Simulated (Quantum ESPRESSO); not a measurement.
**NaH (Fm-3m): phonons against volume**

Which modes of NaH drive its thermal expansion?

Method: DFT PBEsol, scalar-relativistic, plane waves, GBRV ultrasoft pseudopotentials, in Quantum ESPRESSO 7.5.

## Step 1: The starting structure

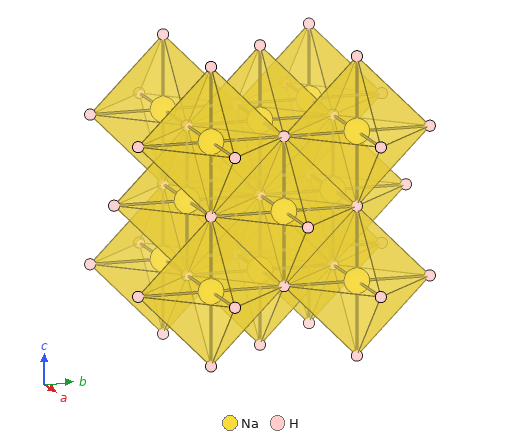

The starting structure, seen slightly off an axis (sodium yellow, hydrogen pink). This picture shows the conventional cell, with its axes. Some periodic images of atoms are drawn too.

## Step 2: Probe on a coarse mesh

Before spending time, one coarse run tells the gap and the pressure of the starting cell.

Contents of probe.in:

```
&control
   calculation = 'scf'
   prefix = 'x'
   outdir = './tmp'
   pseudo_dir = './pseudo'
   tprnfor = .true.
   tstress = .true.
   verbosity = 'high'
/
&system
   ibrav = 0
   nat = 2
   ntyp = 2
   ecutwfc = 45.0
   ecutrho = 270.0
   occupations = 'smearing'
   smearing = 'gaussian'
   degauss = 0.01
/
&electrons
   conv_thr = 1.0d-07
   mixing_beta = 0.7
   electron_maxstep = 100
/
ATOMIC_SPECIES
 Na     22.9898  Na.upf
 H       1.0080  H.upf
CELL_PARAMETERS angstrom
     0.000000000    2.440000000    2.440000000
     2.440000000    0.000000000    2.440000000
     2.440000000    2.440000000    0.000000000
ATOMIC_POSITIONS crystal
 Na     0.000000000   0.000000000   0.000000000
 H      0.500000000   0.500000000   0.500000000
K_POINTS automatic
 6 6 6 0 0 0
```

The run is started by

```sh
> OMP_NUM_THREADS=1 mpirun -n 8 pw.x -nk 8 -in probe.in > probe.out
```

The log of the run:

```text
Program PWSCF v.7.5

     This program is part of the open-source Quantum ESPRESSO suite
     for quantum simulation of materials; please cite
         "P. Giannozzi et al., J. Phys.:Condens. Matter 21 395502 (2009);
         "P. Giannozzi et al., J. Phys.:Condens. Matter 29 465901 (2017);
         "P. Giannozzi et al., J. Chem. Phys. 152 154105 (2020);
     in publications or presentations arising from this work. More details at

     Message from routine setup:
     using ibrav=0 with symmetry is DISCOURAGED, use correct ibrav instead

     G-vector sticks info
     --------------------
     sticks:   dense  smooth     PW     G-vecs:    dense   smooth      PW
     Sum         793     517    163                14649     7943    1459

     Using Slab Decomposition

     bravais-lattice index     =            0
     lattice parameter (alat)  =       6.5208  a.u.
     unit-cell volume          =     196.0632 (a.u.)^3
     number of atoms/cell      =            2
     number of atomic types    =            2
     number of electrons       =        10.00
     number of Kohn-Sham states=            9
     kinetic-energy cutoff     =      45.0000  Ry
     charge density cutoff     =     270.0000  Ry
     scf convergence threshold =      1.0E-07
     mixing beta               =       0.7000
     number of iterations used =            8  plain     mixing
     Exchange-correlation= SLA  PW   PSX  PSC
                           (   1   4  10   8   0   0   0)

     celldm(1)=   6.520842  celldm(2)=   0.000000  celldm(3)=   0.000000
     celldm(4)=   0.000000  celldm(5)=   0.000000  celldm(6)=   0.000000

     crystal axes: (cart. coord. in units of alat)
               a(1) = (   0.000000   0.707107   0.707107 )
               a(2) = (   0.707107   0.000000   0.707107 )
               a(3) = (   0.707107   0.707107   0.000000 )

     reciprocal axes: (cart. coord. in units 2 pi/alat)
               b(1) = ( -0.707107  0.707107  0.707107 )
               b(2) = (  0.707107 -0.707107  0.707107 )
               b(3) = (  0.707107  0.707107 -0.707107 )

     PseudoPot. # 1 for Na read from file:
     ./pseudo/Na.upf
     Pseudo is Ultrasoft, Zval =  9.0
     Using radial grid of  819 points,  5 beta functions with:
                l(1) =   0
                l(2) =   0
                l(3) =   1
                l(4) =   1
                l(5) =   2
     Q(r) pseudized with  8 coefficients,  rinner =    1.250   1.250   1.250
                                                       1.250   1.250

     PseudoPot. # 2 for H  read from file:
     ./pseudo/H.upf
     Pseudo is Ultrasoft, Zval =  1.0
     Using radial grid of  615 points,  2 beta functions with:
                l(1) =   0
                l(2) =   0
     Q(r) pseudized with  8 coefficients,  rinner =    0.700

     atomic species   valence    mass     pseudopotential
     Na                9.00    22.98980     Na( 1.00)
     H                 1.00     1.00800     H ( 1.00)

     48 Sym. Ops., with inversion, found

                                    s                        frac. trans.

      isym =  1     identity

 cryst.   s( 1) = (     1          0          0      )
                  (     0          1          0      )
                  (     0          0          1      )

 cart.    s( 1) = (  1.0000000 -0.0000000  0.0000000 )
                  ( -0.0000000  1.0000000  0.0000000 )
                  ( -0.0000000  0.0000000  1.0000000 )

      isym =  2     180 deg rotation - cart. axis [0,0,1]

 cryst.   s( 2) = (     0          1         -1      )
                  (     1          0         -1      )
                  (     0          0         -1      )

 cart.    s( 2) = ( -1.0000000  0.0000000  0.0000000 )
                  (  0.0000000 -1.0000000  0.0000000 )
                  (  0.0000000 -0.0000000  1.0000000 )

      isym =  3     180 deg rotation - cart. axis [0,1,0]

 cryst.   s( 3) = (     0         -1          1      )
                  (     0         -1          0      )
                  (     1         -1          0      )

 cart.    s( 3) = ( -1.0000000 -0.0000000 -0.0000000 )
                  (  0.0000000  1.0000000 -0.0000000 )
                  (  0.0000000  0.0000000 -1.0000000 )

      isym =  4     180 deg rotation - cart. axis [1,0,0]

 cryst.   s( 4) = (    -1          0          0      )
                  (    -1          0          1      )
                  (    -1          1          0      )

 cart.    s( 4) = (  1.0000000  0.0000000 -0.0000000 )
                  ( -0.0000000 -1.0000000 -0.0000000 )
                  ( -0.0000000 -0.0000000 -1.0000000 )

      isym =  5     180 deg rotation - cart. axis [1,1,0]

 cryst.   s( 5) = (    -1          0          1      )
[...]
cart.    s( 5) = ( -0.0000000  1.0000000 -0.0000000 )
[...]
isym =  6     180 deg rotation - cart. axis [1,-1,0]

 cryst.   s( 6) = (     0         -1          0      )
[...]
cart.    s( 6) = (  0.0000000 -1.0000000 -0.0000000 )
[...]
isym =  7      90 deg rotation - cart. axis [0,0,-1]

 cryst.   s( 7) = (     0          1          0      )
[...]
cart.    s( 7) = (  0.0000000  1.0000000  0.0000000 )
[...]
isym =  8      90 deg rotation - cart. axis [0,0,1]

 cryst.   s( 8) = (     1          0         -1      )
[...]
cart.    s( 8) = ( -0.0000000 -1.0000000  0.0000000 )
[...]
isym =  9     180 deg rotation - cart. axis [1,0,1]

 cryst.   s( 9) = (    -1          1          0      )
[...]
cart.    s( 9) = (  0.0000000  0.0000000  1.0000000 )
[...]
isym = 10     180 deg rotation - cart. axis [-1,0,1]

 cryst.   s(10) = (     0          0         -1      )
[...]
cart.    s(10) = ( -0.0000000  0.0000000 -1.0000000 )
[...]
isym = 11      90 deg rotation - cart. axis [0,1,0]

 cryst.   s(11) = (     0          0          1      )
[...]
cart.    s(11) = ( -0.0000000 -0.0000000  1.0000000 )
[...]
isym = 12      90 deg rotation - cart. axis [0,-1,0]

 cryst.   s(12) = (     1         -1          0      )
[...]
cart.    s(12) = (  0.0000000 -0.0000000 -1.0000000 )
[...]
isym = 13     180 deg rotation - cart. axis [0,1,1]

 cryst.   s(13) = (     1          0          0      )
[...]
cart.    s(13) = ( -1.0000000  0.0000000 -0.0000000 )
[...]
14.6216

     occupation numbers
     1.0000   1.0000   1.0000   1.0000   1.0000   0.0000   0.0000   0.0000
     0.0000

          k = 0.2357 0.2357-0.2357 (   996 PWs)   bands (ev):

   -49.5255 -21.6481 -21.5908 -21.5908  -1.4081   5.8631  11.2522  13.8124
    13.8125

     occupation numbers
     1.0000   1.0000   1.0000   1.0000   1.0000   0.0000   0.0000   0.0000
     0.0000

          k =-0.3536-0.3536 0.3536 (  1008 PWs)   bands (ev):

   -49.5240 -21.6695 -21.5935 -21.5935  -0.3727   4.0303  10.9616  13.5501
    13.5501

     occupation numbers
     1.0000   1.0000   1.0000   1.0000   1.0000   0.0000   0.0000   0.0000
     0.0000

          k = 0.2357 0.0000-0.0000 (   978 PWs)   bands (ev):

   -49.5280 -21.6040 -21.5902 -21.5902  -2.5088   9.1024  12.9454  13.1221
    13.1221

     occupation numbers
     1.0000   1.0000   1.0000   1.0000   1.0000   0.0000   0.0000   0.0000
     0.0000

          k = 0.3536 0.1179-0.1179 (   992 PWs)   bands (ev):

   -49.5255 -21.6352 -21.5967 -21.5966  -1.5285   6.9628  10.1041  12.3555
    14.1387

     occupation numbers
     1.0000   1.0000   1.0000   1.0000   1.0000   0.0000   0.0000   0.0000
     0.0000

          k =-0.2357-0.4714 0.4714 (  1000 PWs)   bands (ev):

   -49.5235 -21.6599 -21.6056 -21.5982  -0.2778   4.7003   8.9362  12.3939
    13.5566

     occupation numbers
     1.0000   1.0000   1.0000   1.0000   1.0000   0.0000   0.0000   0.0000
     0.0000

          k =-0.1179-0.3536 0.3536 (  1002 PWs)   bands (ev):

   -49.5240 -21.6533 -21.6085 -21.5935  -0.6342   5.3157   8.6701  13.2647
    13.7479

     occupation numbers
     1.0000   1.0000   1.0000   1.0000   1.0000   0.0000   0.0000   0.0000
     0.0000

          k = 0.0000-0.2357 0.2357 (   991 PWs)   bands (ev):

[...]
occupation numbers
[...]
k = 0.4714 0.0000-0.0000 (  1018 PWs)   bands (ev):

[...]
occupation numbers
[...]
k =-0.1179-0.5893 0.5893 (  1004 PWs)   bands (ev):

[...]
occupation numbers
[...]
k =-0.0000-0.4714 0.4714 (   991 PWs)   bands (ev):

[...]
occupation numbers
[...]
k =-0.7071 0.0000 0.0000 (   982 PWs)   bands (ev):

   -49.5220 -21.6604 -21.6124 -21.6124   0.3342   4.8663  10.1741  10.8450
    10.8450

     occupation numbers
     1.0000   1.0000   1.0000   1.0000   1.0000   0.0000   0.0000   0.0000
     0.0000

          k =-0.2357-0.4714 0.7071 (  1013 PWs)   bands (ev):

   -49.5235 -21.6459 -21.6159 -21.6008  -0.5022   6.0546   7.9497  10.8337
    15.5230

     occupation numbers
     1.0000   1.0000   1.0000   1.0000   1.0000   0.0000   0.0000   0.0000
     0.0000

          k =-0.1179-0.3536 0.5893 (   996 PWs)   bands (ev):

   -49.5225 -21.6481 -21.6257 -21.6056   0.2391   5.3423   7.0937  10.0126
    15.5391

     occupation numbers
     1.0000   1.0000   1.0000   1.0000   1.0000   0.0000   0.0000   0.0000
     0.0000

          k =-0.7071 0.2357 0.0000 (   996 PWs)   bands (ev):

   -49.5220 -21.6484 -21.6244 -21.6138   0.4642   5.4746   7.3250   8.9194
    15.1599

     occupation numbers
     1.0000   1.0000   1.0000   1.0000   1.0000   0.0000   0.0000   0.0000
     0.0000

     the Fermi energy is     2.1782 ev

!    total energy              =     -96.34258030 Ry
     estimated scf accuracy    <       0.00000004 Ry
     smearing contrib. (-TS)   =      -0.00000000 Ry
     internal energy E=F+TS    =     -96.34258030 Ry

     The total energy is F=E-TS. E is the sum of the following terms:
     one-electron contribution =     -79.74396741 Ry
     hartree contribution      =      41.08707199 Ry
     xc contribution           =     -14.79046284 Ry
     ewald contribution        =     -42.89522205 Ry

     convergence has been achieved in   5 iterations

     Forces acting on atoms (cartesian axes, Ry/au):

     atom    1 type  1   force =     0.00000000    0.00000000    0.00000000
     atom    2 type  2   force =     0.00000000    0.00000000    0.00000000
     The non-local contrib.  to forces
     atom    1 type  1   force =     0.00000000    0.00000000    0.00000000
     atom    2 type  2   force =     0.00000000    0.00000000   -0.00000000
     The ionic contribution  to forces
     atom    1 type  1   force =    -0.00000000   -0.00000000   -0.00000000
     atom    2 type  2   force =    -0.00000000    0.00000000   -0.00000000
     The local contribution  to forces
     atom    1 type  1   force =     0.00000000    0.00000000   -0.00000000
     atom    2 type  2   force =    -0.00000000    0.00000000    0.00000000
     The core correction contribution to forces
     atom    1 type  1   force =     0.00000000    0.00000000    0.00000000
     atom    2 type  2   force =     0.00000000    0.00000000    0.00000000
     The Hubbard contrib.    to forces
     atom    1 type  1   force =     0.00000000    0.00000000    0.00000000
     atom    2 type  2   force =     0.00000000    0.00000000    0.00000000
     The SCF correction term to forces
     atom    1 type  1   force =     0.00000000    0.00000000    0.00000000
     atom    2 type  2   force =     0.00000000    0.00000000    0.00000000

     Total force =     0.000000     Total SCF correction =     0.000000

     Computing stress (Cartesian axis) and pressure

          total   stress  (Ry/bohr**3)                   (kbar)     P=      -10.04
  -0.00006827  -0.00000000  -0.00000000          -10.04       -0.00       -0.00
  -0.00000000  -0.00006827  -0.00000000           -0.00      -10.04       -0.00
  -0.00000000  -0.00000000  -0.00006827           -0.00       -0.00      -10.04

     kinetic stress (kbar)   8999.58      0.00      0.00
                                0.00   8999.58      0.00
                                0.00      0.00   8999.58

     local   stress (kbar)  25237.39      0.00     -0.00
                                0.00  25237.39     -0.00
                               -0.00     -0.00  25237.39

     nonloc. stress (kbar) -30266.82      0.00     -0.00
                                0.00 -30266.82      0.00
                               -0.00      0.00 -30266.82

     hartree stress (kbar)  10275.80     -0.00      0.00
                               -0.00  10275.80      0.00
                                0.00      0.00  10275.80

     exc-cor stress (kbar)  -3527.98     -0.00      0.00
                               -0.00  -3527.98      0.00
                                0.00      0.00  -3527.98

     corecor stress (kbar)      0.00      0.00      0.00
                                0.00      0.00      0.00
                                0.00      0.00      0.00

     ewald   stress (kbar) -10728.01      0.00      0.00
                                0.00 -10728.01      0.00
                                0.00      0.00 -10728.01

     hubbard stress (kbar)      0.00      0.00      0.00
                                0.00      0.00      0.00
                                0.00      0.00      0.00

     DFT-D   stress (kbar)      0.00      0.00      0.00
[...]
XDM     stress (kbar)      0.00      0.00      0.00
[...]
dft-nl  stress (kbar)      0.00      0.00      0.00
                                0.00      0.00      0.00
                                0.00      0.00      0.00

     TS-vdW  stress (kbar)      0.00      0.00      0.00
                                0.00      0.00      0.00
                                0.00      0.00      0.00

     MDB     stress (kbar)      0.00      0.00      0.00
                                0.00      0.00      0.00
                                0.00      0.00      0.00

     3D-RISM stress (kbar)      0.00      0.00      0.00
                                0.00      0.00      0.00
                                0.00      0.00      0.00

     Writing all to output data dir ./tmp/x.save/ :
     XML data file, charge density, pseudopotentials, collected wavefunctions

   JOB DONE.
```

The job ended after 2.6 s (8 MPI ranks of Intel Xeon at 2.70GHz, shared host; 18 s of CPU time).

A gap read on the k-mesh alone can miss the band edges.

This step gave:

```
volume per atom   : 14.53 Å³
pressure          : -1.004 GPa
gap on the k-mesh : 3.566 eV
```

The start is under -1.0 GPa at this level and looks like an insulator or semiconductor on this mesh.

(Part 1 of 8 ends here.)

[Logs are printed without paths, hosts, clocks, repeated set-up lines and the standing remarks that a program may print on its own settings, such as how far it seeks lower states.]

[Hosts, paths, dates, database ids (printed as entryN), source tags and the programs' standing remarks are cut or masked in the printed files.]

[A step with changed settings may run another functional than the one named; its input shows which.]

[Of the runs on displaced cells, only some may be shown.]
